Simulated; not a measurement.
# Infrared lines of ZnO

Zincite (ZnO) in the hexagonal space group P6₃mc; a = 3.187 Å and c = 5.153 Å. Zone-centre modes computed with LDA by linear response (a plane-wave cutoff of 420 eV and 9 × 9 × 6 k-points), at the computed lattice constants. Each line is drawn with a width of 12 cm⁻¹, chosen for the plot; the lines are those of transverse modes, and the longitudinal ones of polar modes lie higher.

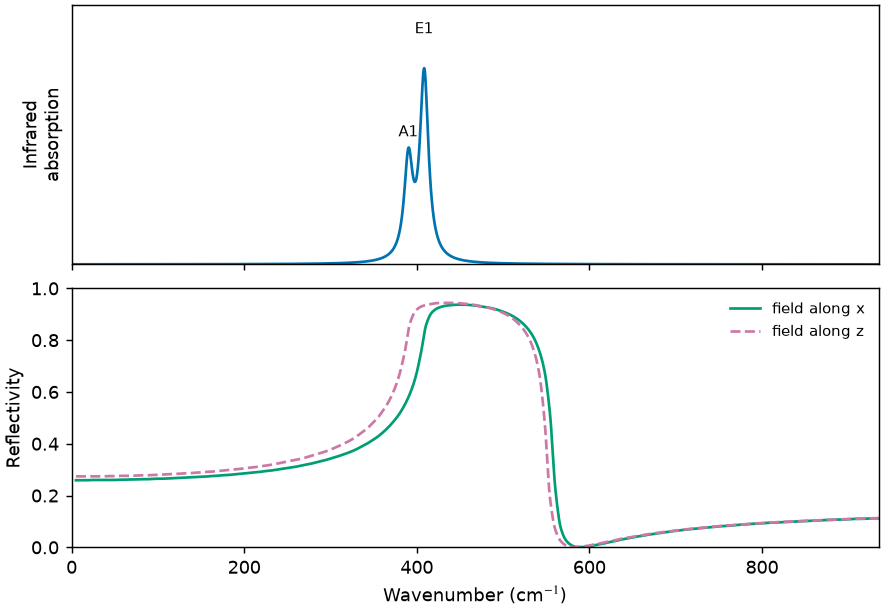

Of the 12 modes at the zone centre three are acoustic. The other 9 lie at six frequencies. The strongest infrared line is the E1 one at 408.6 cm⁻¹. With the field along x more than 80 % of the light is reflected from about 410 to 535 cm⁻¹: the reststrahlen band. The reflectivity treats each mode as an oscillator whose damping is assumed to be 2 % of its frequency.

Cost of the run (DFPT phonons, LDA, ZnO, 4 atoms, k-mesh 9×9×6, cutoff 420 eV): 30 s of wall time on 8 threads of Arm Neoverse V2, shared host.
